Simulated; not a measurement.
# Ir: geometry relaxation

Ir (Fm-3m, 1 atom in the cell), computed with DFT LDA, scalar-relativistic, plane waves, PAW, no spin polarisation.

The structure derives from a Materials Project entry. Figures and captions count atoms from 1; the log counts them from 0 in places.

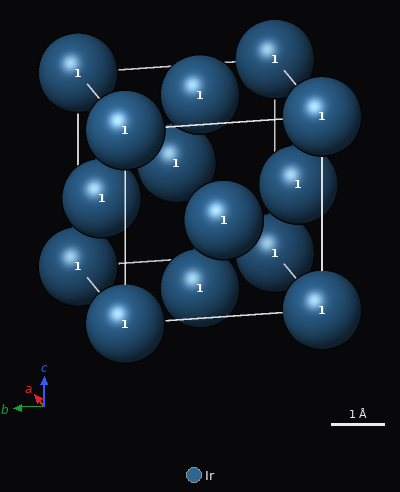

**Figure 1.** The starting structure (spheres-only view of the cell 4 times as large as that of the calculation, set on its symmetry axes, seen at an oblique angle; atoms are numbered from 1 in the order of the input).

Input file:
```yaml
crystal:
  lattice:
    - [0.0, 1.92696467, 1.92696467]
    - [1.92696467, 0.0, 1.92696467]
    - [1.92696467, 1.92696467, 0.0]
  atoms:
    - { symbol: Ir, position: [0.0, 0.0, 0.0] }
basis:
  ecutwfc: 420
kpoints:
  mp_grid: { grid: [8, 8, 8] }
hamiltonian:
  xc: lda
scf:
  occupations: { method: gaussian, width: 0.1 }
output:
  forces: true
  stress: true
  eigenvalues: true
relax:
  adjacent_minimum: "off"
  f_tol: 0.05
  max_steps: 80
  cell: { stress_tol: 0.5 }
```

Run as:
```bash
dft run input.yaml --threads 4 --pin off --max-ram 8192MiB --backend cpu --events-out ev --progress --plain --runs-dir out
```

Output:
```
Engine: dft, x86_64-unknown-linux-gnu
Pseudopotentials: kind: paw
Pseudopotential: Ir, paw, valence charge 17, recommended cutoff 420 eV (normal), Ir.paw
Functional definition: SPW92
  exchange = slater_x
  correlation = pw_c
Crystal: 1 atoms, lattice volume = 14.310 Å³
Basis set: ecut = 420 eV, 283 PW (Γ)
Bands: 13, of which v1, the nominal top of the filled ones, is band 9 counted from 1 (8 counted from 0)
Symmetry: 48 space group operations
Space group: Fm-3m (ITA 225), of the structure as read, at distance tolerance 2.4e-5 Å
k-points: 29 of 512
Non-local potential: Ir, projectors of the file, l = 0: 3, l = 1: 2, l = 2: 2, l = 3: 1
PAW form: soft (Blöchl's): semilocal exchange-correlation on the pseudo side does not see the compensation charge
PAW frozen core: Ir, regenerated for the run's functional, and the local potential with it (the file was generated under x = pbe(κ = 0.804, μ = 0.2195149727645171), c = pbe(β = 0.06672455060314922))
PAW one-centre angular grid: Ir, 590 points (default); XC on 64 Gauss nodes
Initial density: superposition of atomic densities (neutral atoms: chi_scale 0, normalization atom), corrected by the library's trained network
Initial wavefunctions: pseudopotential atomic-orbital guess
Functional: x = slater, c = lda
SCF iter   1: F=—  HF=-11663.301679 eV  |F-HF|=—  |Δ(HF+E_count)|=         —  Δρ=7.31e-3  dr2=1.21e-3  ethr=1.77e-3  ⟨swp⟩=5.0  Hψ=1908  notcnv=0
preconditioner: auto → none  [metal: Δε(μ)=0.061 eV  Ē_g=14.070 eV  σ=0.100 eV  W_gap=0.33  n_scr=0 (ndim 8)  ℏωp=29.4 eV  f_vac=0.000  D(μ)=1.84/eV (n_scr^D=26)]
SCF iter   2: F=—  HF=-11663.301588 eV  |F-HF|=—  |Δ(HF+E_count)|=   9.15e-5  Δρ=3.44e-3  dr2=2.58e-4  ethr=7.10e-6  ⟨swp⟩=1.9  Hψ=687  notcnv=0
SCF iter   3: F=—  HF=-11663.301651 eV  |F-HF|=—  |Δ(HF+E_count)|=   6.29e-5  Δρ=4.39e-4  dr2=2.57e-5  ethr=1.52e-6  ⟨swp⟩=2.0  Hψ=492  notcnv=0
SCF iter   4: F=—  HF=-11663.301637 eV  |F-HF|=—  |Δ(HF+E_count)|=   1.33e-5  Δρ=1.25e-4  dr2=9.04e-7  ethr=1.51e-7  ⟨swp⟩=2.3  Hψ=515  notcnv=0
iter 5 did not close the SCF: its close was put off for the readings that it lacked (scf_convergence_deferred on its scf_iter line)
SCF iter   5: F=-11663.301637 eV  HF=-11663.301637 eV  |F-HF|=7.23e-9  |Δ(HF+E_count)|=   3.81e-8  Δρ=2.02e-5  dr2=8.69e-9  ethr=5.32e-9  ⟨swp⟩=2.1  Hψ=467  notcnv=0
SCF iter   6: F=-11663.301637 eV  HF=-11663.301637 eV  |F-HF|=1.42e-9  |Δ(HF+E_count)|=   8.71e-9  Δρ=5.05e-6  dr2=2.22e-9  ethr=5.11e-11  ⟨swp⟩=2.8  Hψ=1244  notcnv=0
SCF 1 converged in 6 iterations: F = -11663.301637 eV  dr2 = 2.22e-9
  greatest PAW one-centre occupation: 1.000 electrons in one spin orbital (limit 2), on the Ir atom at site 0 (counted from 0), in its partial waves of l = 0
relax step   1: F+E_penalty+E_count = -11663.30163729 eV  Δ(F+E_penalty+E_count) = +0.000e0 eV  max|allowed force component| = 0.000e0 eV/Å  Δτ_max = 0.0000 Å  P = -11.115 GPa  Ω = 14.310 Å³  (6 SCF iters, dr2 threshold 1.00e-7 eV, accepted)
Crystal: 1 atoms, lattice volume = 13.104 Å³
Basis set: ecut = 420 eV, 259 PW (Γ)
Initial density: handed on by an earlier stage of this run
Initial wavefunctions: those handed on with the density
iter 1 solved again at ethr=3.81e-6 eV; its pass at ethr=3.10e-3 eV (dr2=6.47e-4 eV) is discarded
SCF iter   1: F=—  HF=-11663.254365 eV  |F-HF|=—  |Δ(HF+E_count)|=         —  Δρ=3.86e-3  dr2=6.40e-4  ethr=3.81e-6  ⟨swp⟩=1.9  Hψ=2776  notcnv=0
preconditioner: auto → none  [metal: Δε(μ)=0.069 eV  Ē_g=15.160 eV  σ=0.100 eV  W_gap=0.37  n_scr=0 (ndim 8)  ℏωp=30.8 eV  f_vac=0.000  D(μ)=1.67/eV (n_scr^D=26)]
SCF iter   2: F=—  HF=-11663.254540 eV  |F-HF|=—  |Δ(HF+E_count)|=   1.74e-4  Δρ=1.81e-3  dr2=9.58e-5  ethr=3.77e-6  ⟨swp⟩=2.4  Hψ=495  notcnv=0
SCF iter   3: F=—  HF=-11663.254631 eV  |F-HF|=—  |Δ(HF+E_count)|=   9.15e-5  Δρ=4.01e-4  dr2=1.03e-5  ethr=5.63e-7  ⟨swp⟩=2.1  Hψ=591  notcnv=0
SCF iter   4: F=-11663.254633 eV  HF=-11663.254633 eV  |F-HF|=7.76e-9  |Δ(HF+E_count)|=   1.75e-6  Δρ=2.87e-5  dr2=3.85e-8  ethr=5.88e-10  ⟨swp⟩=3.8  Hψ=1767  notcnv=0
SCF 2 converged in 4 iterations: F = -11663.254633 eV  dr2 = 3.85e-8
relax step   2: F+E_penalty+E_count = -11663.25463321 eV  Δ(F+E_penalty+E_count) = +4.700e-2 eV  max|allowed force component| = 0.000e0 eV/Å  Δτ_max = 0.0000 Å  P = +26.982 GPa  Ω = 13.104 Å³  energy of the carried Pulay correction = +3.209e-4 eV  (4 SCF iters, dr2 threshold 1.00e-7 eV, rejected (line search))
Crystal: 1 atoms, lattice volume = 13.936 Å³
iter 1 solved again at ethr=1.77e-6 eV; its pass at ethr=3.10e-3 eV (dr2=3.01e-4 eV) is discarded
SCF iter   1: F=—  HF=-11663.316437 eV  |F-HF|=—  |Δ(HF+E_count)|=         —  Δρ=2.66e-3  dr2=3.10e-4  ethr=1.77e-6  ⟨swp⟩=1.7  Hψ=2742  notcnv=0
preconditioner: auto → none  [metal: Δε(μ)=0.062 eV  Ē_g=14.392 eV  σ=0.100 eV  W_gap=0.33  n_scr=0 (ndim 8)  ℏωp=29.8 eV  f_vac=0.000  D(μ)=1.81/eV (n_scr^D=26)]
SCF iter   2: F=—  HF=-11663.316541 eV  |F-HF|=—  |Δ(HF+E_count)|=   1.04e-4  Δρ=1.27e-3  dr2=5.24e-5  ethr=1.77e-6  ⟨swp⟩=2.1  Hψ=486  notcnv=0
SCF iter   3: F=—  HF=-11663.316591 eV  |F-HF|=—  |Δ(HF+E_count)|=   5.04e-5  Δρ=2.77e-4  dr2=7.27e-6  ethr=3.08e-7  ⟨swp⟩=2.1  Hψ=598  notcnv=0
SCF iter   4: F=—  HF=-11663.316596 eV  |F-HF|=—  |Δ(HF+E_count)|=   5.11e-6  Δρ=2.28e-5  dr2=2.43e-8  ethr=4.28e-8  ⟨swp⟩=2.1  Hψ=521  notcnv=0
SCF iter   5: F=—  HF=-11663.316590 eV  |F-HF|=—  |Δ(HF+E_count)|=   6.17e-6  Δρ=1.56e-6  dr2=1.55e-10  ethr=5.88e-12  ⟨swp⟩=3.2  Hψ=1405  notcnv=0
SCF iter   6: F=-11663.316590 eV  HF=-11663.316590 eV  |F-HF|=1.82e-12  |Δ(HF+E_count)|=  4.00e-11  Δρ=1.51e-7  dr2=1.44e-12  ethr=1.00e-12  ⟨swp⟩=2.0  Hψ=1145  notcnv=0
SCF 3 converged in 6 iterations: F = -11663.316590 eV  dr2 = 1.44e-12
relax step   3: F+E_penalty+E_count = -11663.31659018 eV  Δ(F+E_penalty+E_count) = -1.495e-2 eV  max|allowed force component| = 0.000e0 eV/Å  Δτ_max = 0.0000 Å  P = -1.342 GPa  Ω = 13.936 Å³  energy of the carried Pulay correction = +9.662e-5 eV  (6 SCF iters, accepted)
Crystal: 1 atoms, lattice volume = 13.890 Å³
iter 1 solved again at ethr=6.35e-9 eV; its pass at ethr=3.10e-3 eV (dr2=1.08e-6 eV) is discarded
SCF iter   1: F=—  HF=-11663.316799 eV  |F-HF|=—  |Δ(HF+E_count)|=         —  Δρ=1.50e-4  dr2=1.20e-6  ethr=6.35e-9  ⟨swp⟩=3.2  Hψ=2611  notcnv=0
preconditioner: auto → none  [metal: Δε(μ)=0.062 eV  Ē_g=14.431 eV  σ=0.100 eV  W_gap=0.34  n_scr=0 (ndim 8)  ℏωp=29.9 eV  f_vac=0.000  D(μ)=1.81/eV (n_scr^D=26)]
SCF iter   2: F=—  HF=-11663.316799 eV  |F-HF|=—  |Δ(HF+E_count)|=   1.37e-7  Δρ=6.91e-5  dr2=1.56e-7  ethr=6.35e-9  ⟨swp⟩=2.1  Hψ=487  notcnv=0
SCF iter   3: F=-11663.316800 eV  HF=-11663.316800 eV  |F-HF|=4.37e-9  |Δ(HF+E_count)|=   1.18e-7  Δρ=1.88e-5  dr2=1.78e-8  ethr=5.88e-10  ⟨swp⟩=3.4  Hψ=1057  notcnv=0
SCF 4 converged in 3 iterations: F = -11663.316800 eV  dr2 = 1.78e-8
relax step   4: F+E_penalty+E_count = -11663.31679959 eV  Δ(F+E_penalty+E_count) = -2.094e-4 eV  max|allowed force component| = 0.000e0 eV/Å  Δτ_max = 0.0000 Å  P = -0.014 GPa  Ω = 13.890 Å³  energy of the carried Pulay correction = +1.088e-4 eV  (3 SCF iters, dr2 threshold 1.00e-7 eV, accepted)
Initial wavefunctions: pseudopotential atomic-orbital guess (no wavefunctions were taken with the density)
iter 1 solved again at ethr=1.75e-8 eV; its pass at ethr=3.10e-3 eV (dr2=2.97e-6 eV) is discarded
SCF iter   1: F=—  HF=-11663.316663 eV  |F-HF|=—  |Δ(HF+E_count)|=         —  Δρ=7.69e-5  dr2=1.43e-7  ethr=1.75e-8  ⟨swp⟩=3.0  Hψ=2930  notcnv=0
preconditioner: auto → none  [metal: Δε(μ)=0.062 eV  Ē_g=14.432 eV  σ=0.100 eV  W_gap=0.34  n_scr=0 (ndim 8)  ℏωp=29.9 eV  f_vac=0.000  D(μ)=1.81/eV (n_scr^D=26)]
SCF iter   2: F=—  HF=-11663.316658 eV  |F-HF|=—  |Δ(HF+E_count)|=   4.56e-6  Δρ=3.52e-5  dr2=2.84e-8  ethr=8.44e-10  ⟨swp⟩=1.0  Hψ=377  notcnv=0
SCF iter   3: F=-11663.316658 eV  HF=-11663.316658 eV  |F-HF|=2.00e-11  |Δ(HF+E_count)|=   6.88e-9  Δρ=1.49e-6  dr2=1.15e-10  ethr=5.88e-12  ⟨swp⟩=3.1  Hψ=1393  notcnv=0
SCF 5 converged in 3 iterations: F = -11663.316658 eV  dr2 = 1.15e-10
relax step   5: F+E_penalty+E_count = -11663.31665804 eV  Δ(F+E_penalty+E_count) = +1.415e-4 eV  max|allowed force component| = 0.000e0 eV/Å  Δτ_max = 0.0000 Å  P = +0.005 GPa  Ω = 13.890 Å³  stress off target by 4.68e-3 GPa  SCF on the basis re-selected at this cell (its energy is not comparable with the rows above)  (3 SCF iters)
```

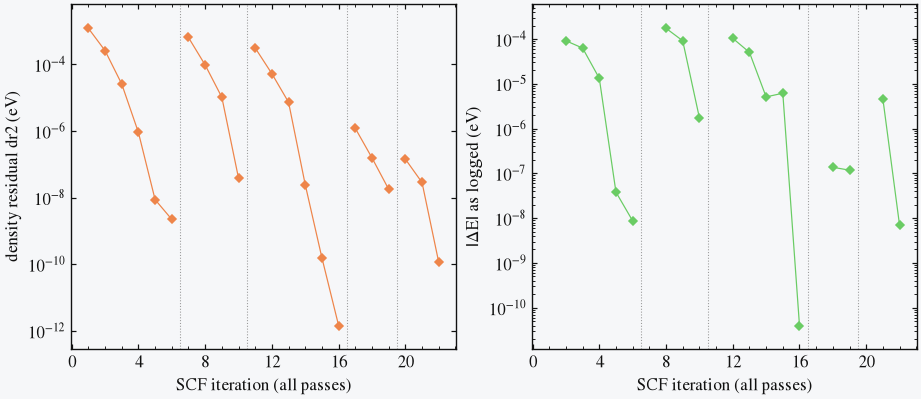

**Figure 2.** Convergence of the self-consistent field: density residual dr2 and size of the energy change against the SCF iteration. The dotted lines part the SCF passes of the relaxation: geometry steps, rejected trials and re-solves on a re-selected basis. The 5 passes take 3 to 6 iterations each, 22 in all.

```
basis re-selected at this cell: Δ(F+E_penalty+E_count) = +1.415e-4 eV, ΔP = +0.019 GPa vs the last step (what re-selecting the basis moved, of the pressure what is left beyond the Pulay correction that the steps carried, after the strain that the cell walked since its last selection, with what the two solves' SCF thresholds leave and, on support functions, any second-order correction that the steps lacked; it is no measure of the basis error at this ecutwfc). This SCF's stress stands 4.68e-3 GPa from its target on what of the cell is left free (relax.cell.stress_tol is 5.00e-1 GPa) and its largest allowed force component is 0.00e0 eV/Å (relax.f_tol is 5.00e-2 eV/Å): within both
SCF converged after 3 iterations
Free energy (F): -11663.316658 eV
Harris-Foulkes:  -11663.316658 eV  (|F-HF|=2.00e-11)
Internal energy: -11663.307626 eV  (E = F + TS)
E sigma→0 (E₀):  -11663.312142 eV
Entropy (-TS):   -0.009032 eV (-9.032 meV/atom)
Fermi energy:    26.118102 eV
--- Per-component energies (eV) ---
  E_band       = -79.738093
  E_kinetic    = 624.686675
  E_local      = -1050.250213  (includes V_loc(G=0)·N_el)
  E_nonlocal   = 79.820953
  E_hartree    = 402.461738
  E_xc         = -266.962792
  E_vxc        = -300.589152  (∫ρ·V_xc dr)
  E_paw        = -8953.354165  (= ΣΔE_a)
  E_vpaw       = -238.329556  (= ΣTr[D̂ρ^β])
  E_aug_tail   = 0.000040  (compensation charges beyond the density's cutoff)
  E_ewald      = -2500.121465
  E_core_change = 0.411602  (= ΣΔE_core)
  E_smearing   = -0.009032  (= −TS)
  E_closure    = 0.000000  (closes the sum)
  Σ components = -11663.316658   (vs F -11663.316658, Δ=0.00e0)
--- Forces (eV/Å), atoms counted from 1 ---
  atom   1  Ir     0.00000000     0.00000000     0.00000000
  max |Σ_I F_I| component: 1.40e-31 eV/Å
--- Stress (GPa, compression-positive) ---
        0.004679      -0.000000      -0.000000
       -0.000000       0.004679      -0.000000
       -0.000000       0.000000       0.004679
  P = ⅓ Tr σ = 0.0047 GPa (0.047 kbar)
--- Band table (eV; the first three rows and the last of 29) ---
  k-point 0: bands = ["-66.9254", "-23.3098", "-23.3098", "-23.3098", "14.7157", "22.0421", "22.0421", "22.0421", "24.8629", "24.8629", "39.6493", "45.2351", "45.2351"]
  k-point 1: bands = ["-66.9149", "-23.4384", "-23.3273", "-23.3273", "15.4054", "21.7111", "22.3134", "22.3134", "24.7098", "24.7098", "40.7912", "42.9162", "46.4022"]
  k-point 2: bands = ["-66.8895", "-23.7419", "-23.3696", "-23.3696", "16.9623", "21.5298", "22.5063", "22.5063", "25.0294", "25.0294", "39.5887", "42.4676", "49.4047"]
  k-point 28: bands = ["-66.8297", "-23.8690", "-23.8690", "-23.6317", "19.6443", "21.0433", "21.0433", "24.2060", "27.6060", "34.2943", "35.2230", "35.2230", "39.6327"]
--- Relaxed structure (4 steps of the walk, 3 accepted, 1 SCFs on fresh bases) ---
  F+E_penalty+E_count = -11663.31665804 eV   max|allowed force component| = 0.000e0 eV/Å   (the final SCF, on the basis selected at the relaxed cell)
  cell:  # Å, volume = 13.8898 Å³
    - [5.732293297323539e-35, 1.9078965290617411, 1.9078965290617411]
    - [1.9078965290617411, 2.866147008187767e-35, 1.9078965290617411]
    - [1.9078965290617411, 1.9078965290617411, -2.7706085428869772e-34]
  atoms:
    - { symbol: Ir, position: [0.0, 0.0, 0.0] }
```

Trajectory as extended XYZ (Å, eV, eV/Å), 5 frames, from step=1 to step=5:
```
1
Lattice="0.0000 1.9270 1.9270 1.9270 0.0000 1.9270 1.9270 1.9270 0.0000" Properties=species:S:1:pos:R:3:forces:R:3 step=1 energy=-11663.30164 pressure_GPa=-11.11
Ir    0.0000    0.0000    0.0000    0.0000   0.0000   0.0000
1
Lattice="0.0000 1.8712 1.8712 1.8712 0.0000 1.8712 1.8712 1.8712 0.0000" Properties=species:S:1:pos:R:3:forces:R:3 step=2 energy=-11663.25463 pressure_GPa=26.98 accepted=F
Ir    0.0000    0.0000    0.0000    0.0000   0.0000   0.0000
1
Lattice="0.0000 1.9100 1.9100 1.9100 0.0000 1.9100 1.9100 1.9100 0.0000" Properties=species:S:1:pos:R:3:forces:R:3 step=3 energy=-11663.31659 pressure_GPa=-1.34
Ir    0.0000    0.0000    0.0000    0.0000   0.0000   0.0000
1
Lattice="0.0000 1.9079 1.9079 1.9079 0.0000 1.9079 1.9079 1.9079 0.0000" Properties=species:S:1:pos:R:3:forces:R:3 step=4 energy=-11663.31680 pressure_GPa=-0.01
Ir    0.0000    0.0000    0.0000    0.0000   0.0000   0.0000
1
Lattice="0.0000 1.9079 1.9079 1.9079 0.0000 1.9079 1.9079 1.9079 0.0000" Properties=species:S:1:pos:R:3:forces:R:3 step=5 energy=-11663.31666 pressure_GPa=0.00
Ir    0.0000    0.0000    0.0000    0.0000   0.0000   0.0000
```

Key numbers:

| quantity | value |
| --- | --- |
| outcome | converged |
| space group (tolerance 0.01 Å) | Fm-3m (225) |
| electrons treated | 17 |
| free energy | −11663.3167 eV |
| Fermi energy | 26.118 eV |
| gap on the k-point mesh | none (metallic) |
| pressure | 0.00 GPa |
| final volume | 13.89 Å³ |
| largest force (length of the vector) at the end | under 0.001 eV/Å |
| final cell | a = 2.698 Å, b = 2.698 Å, c = 2.698 Å, α = 60.00°, β = 60.00°, γ = 60.00° |
| hardware | 4 threads of Intel Xeon @ 2.50GHz (Skylake/Cascade Lake), 192 GiB of memory available, shared host |
| wall time | 2.1 s (CPU time 4.7 s) |
| peak memory | 0.34 GiB |

Notes:

Spin–orbit coupling is left out, which matters for Ir.
